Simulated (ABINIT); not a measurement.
Two runs on ZrSe3 (P2_1/m).

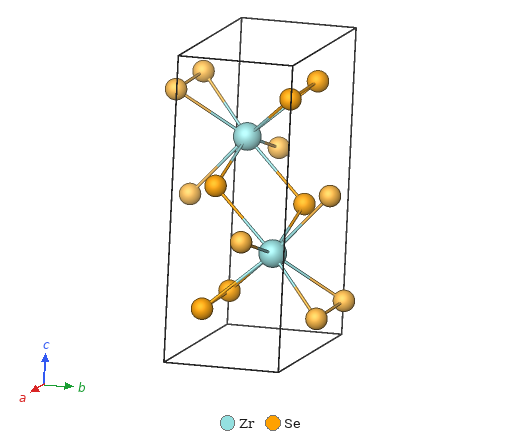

The structure (zirconium light teal, selenium orange). Some periodic images of atoms are drawn too.

Symmetry: P2_1/m, No. 11, monoclinic system. The conventional cell has a = 5.411 Å, b = 3.749 Å, c = 9.444 Å, α = 90.00°, β = 97.48°, γ = 90.00°. Nearest to Zr lie 8 Se at 2.72 to 2.87 Å. Nearest to Se lie 4 Zr at 2.72 to 2.87 Å. Nearest to Se lie 1 Se at 2.34 Å and 2 Zr at 2.73 Å. Nearest to Se lie 1 Se at 2.34 Å and 2 Zr at 2.74 Å. Farther neighbours and most contacts between anions are not listed.

```xyz
8
Lattice="5.4109 0.0000 0.0000 0.0000 3.7488 0.0000 -1.2294 0.0000 9.3636" Properties=species:S:1:pos:R:3 pbc="T T T"
Zr    0.7356    0.9372    6.1425
Zr    3.4459    2.8116    3.2211
Se    3.4420    0.9372    5.1875
Se    0.7395    2.8116    4.1762
Se    2.2535    0.9372    1.6293
Se    1.9280    2.8116    7.7344
Se    4.5971    0.9372    1.5825
Se   -0.4156    2.8116    7.7812
```

The cell and positions come from the Crystallography Open Database and are kept as given unless a step says otherwise.

The first (ABINIT, G0W0 on LDA, norm-conserving files, 2×4×1 mesh, 209 bands, screening to 106.1 eV, Godby-Needs plasmon pole) moved the gap on the mesh from 0.29 eV to 0.79 eV.

What gap does the second give (ABINIT, evGW on LDA, norm-conserving files, 2×4×1 mesh, 209 bands, screening to 106.1 eV, Godby-Needs plasmon pole, carried to self-consistency)?

0.96 eV, that is +0.18 eV from the first. Updating W too weakens the screening and widens the gap further.

The 2×4×1 mesh is coarse for this cell, which bears on the long-range parts of exchange and screening.

In the updated screening the q = 0 part is built from Kohn-Sham bands under a rigid shift, the other q from the quasiparticle levels.

Wall times in the study that this comes from, which may hold more runs than are used here (ABINIT, LDA, ZrSe3, 8 atoms, cutoff 48 Ha), on shared hosts:

| run | k-mesh | bands | screening cutoff | frequencies | hardware | runs | wall time |
| --- | --- | --- | --- | --- | --- | --- | --- |
| SCF | 4×4×2 | – | – | – | 16 MPI ranks of Arm Neoverse N1 | 1 | 7.6 min |
| states at fixed density | 2×4×1 | 229 | – | – | 6 MPI ranks × 2 threads of Arm Neoverse N1 | 1 | 3.9 min |
| screening | 2×4×1 | 209 | 3.9 Ha | plasmon pole | 16 MPI ranks of Arm Neoverse N1 | 1 | 5.2 min |
| G0W0 self-energy | 2×4×1 | 209 | 3.9 Ha | plasmon pole | 16 MPI ranks of Arm Neoverse N1 | 1 | 29 s |
| screening, one cycle | 2×4×1 | 209 | 3.9 Ha | plasmon pole | 16 MPI ranks of Arm Neoverse N1 | 4 | 2.2 to 3.2 min each |
| evGW self-energy, one cycle | 2×4×1 | 209 | 3.9 Ha | plasmon pole | 16 MPI ranks of Arm Neoverse N1 | 2 | 6.3 to 6.4 min each |

Each time is that of one step. Some steps read the files of earlier runs, which need not all be listed here.

[Paths, hosts, dates, memory and timing lines, banners, echoed tables and standing remarks are left out of the program output.]

[Logs are printed without paths, hosts, clocks, repeated set-up lines and the standing remarks that a program may print on its own settings, such as how far it seeks lower states.]

[Runs of the session that timed out or met a known fault of the program may be left out.]

[Hosts, paths, dates, database ids (printed as entryN), source tags and the programs' standing remarks are cut or masked in the printed files.]

[G0W0 gaps are taken among the corrected bands and points alone; a level outside them can change the order at an edge.]

[Where the unnamed code stands beside ABINIT at settings called matched, ABINIT's density can come from a denser mesh and the files from another edition; pairs whose starting gaps differed by over 0.03 eV were left out, so agreement reads better than it is.]
